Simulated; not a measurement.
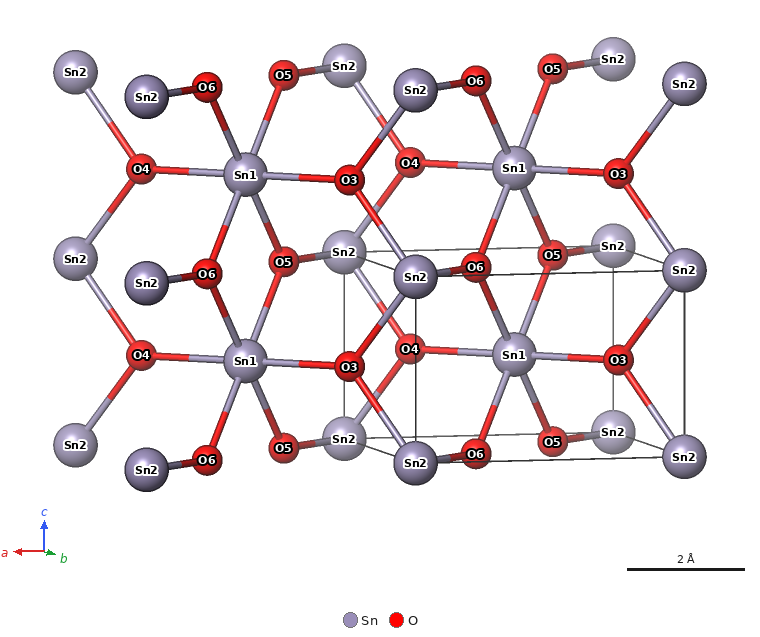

Figure 1. The structure as given in the input (ball-and-stick view of the cell of the calculation, repeated 2 × 1 × 2, seen at an oblique angle; atoms are numbered from 1 in the order of the input). An atom can appear more than once, as a periodic image. Near neighbours in the periodic cell (some may lie outside the picture): Sn has 6 O at 2.06 to 2.07 Å; O has 3 Sn at 2.06 to 2.07 Å.

Run report: SnO$_{2}$, single-point calculation

The run: single-point calculation of SnO$_{2}$ (P4₂/mnm, 6 atoms in the cell). Method and program: DFT PBEsol, scalar-relativistic, plane waves, PAW, no spin polarisation.

The structure derives from a Materials Project entry. Figures and captions count atoms from 1; the log counts them from 0 in places.

What the program printed
```
Engine: dft, aarch64-unknown-linux-gnu
Pseudopotentials: kind: paw
Pseudopotential: Sn, paw, valence charge 14, recommended cutoff 420 eV (normal), Sn.paw
Pseudopotential: O, paw, valence charge 6, recommended cutoff 420 eV (normal), O.paw
Functional definition: PBEsol
  exchange = pbesol_x
  correlation = pbesol_c
Crystal: 6 atoms, lattice volume = 72.821 Å³
Basis set: ecut = 420 eV, 1435 PW (Γ), exchange–correlation on 64×64×48 points (8 copies of the dense FFT grid, shifted against one another)
Bands: 32, of which v1, the nominal top of the filled ones, is band 26 counted from 1 (25 counted from 0)
Symmetry: 16 space group operations
Space group: P42/mnm (ITA 136), of the structure as read, at distance tolerance 4.2e-5 Å
k-points: 24 of 96
Non-local potential: Sn, projectors of the file, l = 0: 2, l = 1: 2, l = 2: 2, l = 3: 2
Non-local potential: O, projectors of the file, l = 0: 2, l = 1: 2, l = 2: 1
PAW form: soft (Blöchl's): semilocal exchange-correlation on the pseudo side does not see the compensation charge
PAW frozen core: Sn, regenerated for the run's functional, and the local potential with it (the file was generated under x = pbe(κ = 0.804, μ = 0.2195149727645171), c = pbe(β = 0.06672455060314922))
PAW frozen core: O, regenerated for the run's functional, and the local potential with it (the file was generated under x = pbe(κ = 0.804, μ = 0.2195149727645171), c = pbe(β = 0.06672455060314922))
PAW one-centre angular grid: Sn, 590 points (default); XC on 64 Gauss nodes
PAW one-centre angular grid: O, 110 points (default); XC on 64 Gauss nodes
Initial density: superposition of atomic densities (neutral atoms: chi_scale 0, normalization atom), corrected by the library's trained network
Initial wavefunctions: pseudopotential atomic-orbital guess
Functional: x = pbesol(κ = 0.804, μ = 0.12345679012345678), c = pbesol(β = 0.046)
SCF iter   1: F=—  HF=-14143.107983 eV  |F-HF|=—  |Δ(HF+E_count)|=         —  Δρ=1.61e-2  dr2=1.49e-1  ethr=1.77e-3  ⟨swp⟩=5.8  Hψ=3324  notcnv=0  defer=1
preconditioner: auto → Resta (q_TF=auto, 2.579 Å⁻¹)  ε∞=3.6  [insulator: Δε(μ)=0.812 eV  Ē_g=19.403 eV  σ=0.100 eV  W_gap=1.00  n_scr=18 (ndim 8)  ℏωp=31.4 eV  f_vac=0.030  D(μ)=0.00/eV (n_scr^D=0)  ε∞_Penn≈3.6]
SCF iter   2: F=—  HF=-14143.066080 eV  |F-HF|=—  |Δ(HF+E_count)|=   4.19e-2  Δρ=2.51e-3  dr2=2.18e-3  ethr=2.87e-4  ⟨swp⟩=2.1  Hψ=1305  notcnv=0  defer=41
SCF iter   3: F=—  HF=-14143.065958 eV  |F-HF|=—  |Δ(HF+E_count)|=   1.21e-4  Δρ=1.21e-3  dr2=6.17e-4  ethr=4.18e-6  ⟨swp⟩=2.2  Hψ=1177  notcnv=0  defer=17
automatic band count: iteration 3 solves 31 bands in place of 32: the levels show a gap, and the empty bands left out lie too high to hold charge; the band table lists the bands solved (type scf.n_extra_bands for more)
SCF iter   4: F=—  HF=-14143.066029 eV  |F-HF|=—  |Δ(HF+E_count)|=   7.07e-5  Δρ=4.93e-4  dr2=1.40e-4  ethr=1.19e-6  ⟨swp⟩=1.0  Hψ=727  notcnv=0  defer=17
SCF iter   5: F=—  HF=-14143.066032 eV  |F-HF|=—  |Δ(HF+E_count)|=   3.17e-6  Δρ=9.72e-5  dr2=7.93e-6  ethr=2.69e-7  ⟨swp⟩=3.0  Hψ=1536  notcnv=0  defer=17
SCF iter   6: F=—  HF=-14143.066003 eV  |F-HF|=—  |Δ(HF+E_count)|=   2.93e-5  Δρ=1.70e-5  dr2=1.54e-7  ethr=1.52e-8  ⟨swp⟩=3.0  Hψ=1351  notcnv=0  defer=17
SCF iter   7: F=-14143.066003 eV  HF=-14143.066003 eV  |F-HF|=3.58e-9  |Δ(HF+E_count)|=   4.72e-8  Δρ=3.57e-6  dr2=8.90e-9  ethr=1.92e-10  ⟨swp⟩=8.5  Hψ=3050  notcnv=0
SCF 1 converged in 7 iterations: F = -14143.066003 eV  dr2 = 8.90e-9
  greatest PAW one-centre occupation: 0.996 electrons in one spin orbital (limit 2), on the Sn atom at site 1 (counted from 0), in its partial waves of l = 2
SCF converged after 7 iterations
Free energy (F): -14143.066003 eV
Harris-Foulkes:  -14143.066003 eV  (|F-HF|=3.58e-9)
Internal energy: -14143.066003 eV  (E = F + TS)
E sigma→0 (E₀):  -14143.066003 eV
Fermi energy:    9.611121 eV
--- Per-component energies (eV) ---
  E_band       = -134.039899
  E_kinetic    = 1079.764115
  E_local      = -2888.321506  (includes V_loc(G=0)·N_el)
  E_nonlocal   = 139.080620
  E_hartree    = 1492.792348
  E_xc         = -1043.651120
  E_vxc        = -561.673730  (∫ρ·V_xc dr)
  E_paw        = -8763.332115  (= ΣΔE_a)
  E_vpaw       = -888.485188  (= ΣTr[D̂ρ^β])
  E_aug_tail   = 0.009929  (compensation charges beyond the density's cutoff)
  E_ewald      = -4160.119106
  E_core_change = 0.710831  (= ΣΔE_core)
  E_smearing   = -0.000000  (= −TS)
  E_closure    = 0.000000  (closes the sum)
  Σ components = -14143.066003   (vs F -14143.066003, Δ=0.00e0)
--- Forces (eV/Å), atoms counted from 1 ---
  atom   1  Sn     0.00000000    -0.00000000     0.00000000
  atom   2  Sn     0.00000000    -0.00000000     0.00000000
  atom   3  O     -0.02316105     0.02316105     0.00000000
  atom   4  O      0.02316105    -0.02316105     0.00000000
  atom   5  O      0.02316105     0.02316105     0.00000000
  atom   6  O     -0.02316105    -0.02316105     0.00000000
  max |Σ_I F_I| component: 6.94e-18 eV/Å
--- Stress (GPa, compression-positive) ---
        0.517891       0.000000       0.000000
        0.000000       0.517891       0.000000
        0.000000       0.000000       0.705991
  P = ⅓ Tr σ = 0.5806 GPa (5.806 kbar)
--- Band table (eV; the first three rows and the last of 24) ---
  k-point 0: bands = ["-11.9010", "-11.1511", "-10.8992", "-10.8774", "-10.8774", "-10.8020", "-10.7521", "-10.6674", "-10.6411", "-10.6411", "-9.6800", "-7.8448", "-7.8448", "-6.0911", "0.9551", "5.0565", "5.0565", "5.1841", "6.0316", "7.1135", "7.1832", "7.8727", "7.8727", "8.3585", "8.3585", "9.1362", "10.0861", "15.0392", "15.2046", "15.2046", "19.2811"]
  k-point 1: bands = ["-11.7772", "-11.1095", "-11.1095", "-11.0140", "-10.8514", "-10.8213", "-10.7417", "-10.6728", "-10.6728", "-10.6685", "-9.5233", "-7.4537", "-7.4537", "-6.2972", "0.9458", "4.9800", "5.3018", "5.3018", "5.5587", "6.2138", "6.9270", "6.9672", "6.9672", "8.3725", "8.3725", "8.9080", "11.6106", "15.5267", "16.2858", "16.2858", "18.0379"]
  k-point 2: bands = ["-11.4845", "-11.4814", "-11.4814", "-10.9808", "-10.7376", "-10.7240", "-10.7240", "-10.7168", "-10.7154", "-10.6747", "-8.9521", "-6.9527", "-6.7464", "-6.7464", "1.1123", "3.4647", "4.8891", "5.4237", "5.4237", "6.0997", "6.0997", "6.1639", "6.7316", "8.1424", "8.1424", "8.2929", "13.6446", "15.7959", "17.6932", "18.2641", "18.2641"]
  k-point 23: bands = ["-11.6502", "-11.6502", "-11.2002", "-11.2002", "-10.7510", "-10.7510", "-10.6848", "-10.6848", "-10.6445", "-10.6445", "-7.7872", "-7.7872", "-6.4867", "-6.4867", "1.1258", "1.1258", "4.1214", "4.1214", "6.5453", "6.5453", "6.7030", "6.7030", "8.1792", "8.1792", "8.3122", "8.3122", "13.7077", "13.7077", "17.7854", "17.7854", "19.8660"]
```

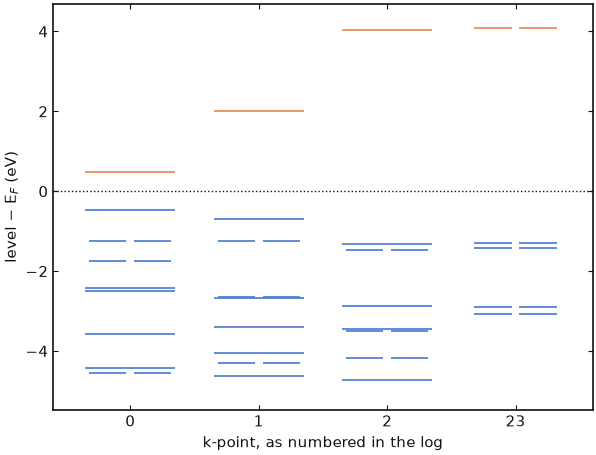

Figure 2. Kohn–Sham levels near the Fermi level (dotted) at the few k-points that the log prints; levels within 0.02 eV of each other stand side by side. Among these points the highest filled and lowest empty levels are 0.95 eV apart, which is the gap on the mesh.

This output came from the following input.

The input
```yaml
crystal:
  lattice:
    - [4.764818045, 0.0, 0.0]
    - [0.0, 4.764818045, 0.0]
    - [0.0, 0.0, 3.20749977]
  atoms:
    - { symbol: Sn, position: [0.5, 0.5, 0.5] }
    - { symbol: Sn, position: [0.0, 0.0, 0.0] }
    - { symbol: O, position: [0.1940277, 0.8059723, 0.5] }
    - { symbol: O, position: [0.8059723, 0.1940277, 0.5] }
    - { symbol: O, position: [0.3059723, 0.3059723, 0.0] }
    - { symbol: O, position: [0.6940277, 0.6940277, 0.0] }
basis:
  ecutwfc: 420
kpoints:
  mp_grid: { grid: [4, 4, 6] }
hamiltonian:
  xc: pbesol
scf:
  occupations: { method: gaussian, width: 0.1 }
output:
  forces: true
  stress: true
  eigenvalues: true
```

Launched with:
```bash
dft run input.yaml --threads 8 --pin off --max-ram 16384MiB --backend cpu --events-out ev --progress --plain --runs-dir out
```

Key numbers

```tsv
quantity	value
outcome	converged
space group (tolerance 0.01 Å)	P4₂/mnm (136)
electrons treated	52
free energy	−14143.0660 eV
Fermi energy	9.611 eV
gap on the k-point mesh	0.95 eV
pressure	0.58 GPa
largest force (length of the vector)	0.033 eV/Å
hardware	8 threads of Arm Neoverse V1, 24 GiB of memory available, shared host
wall time	0.68 s (CPU time 3.7 s)
peak memory	0.43 GiB
```
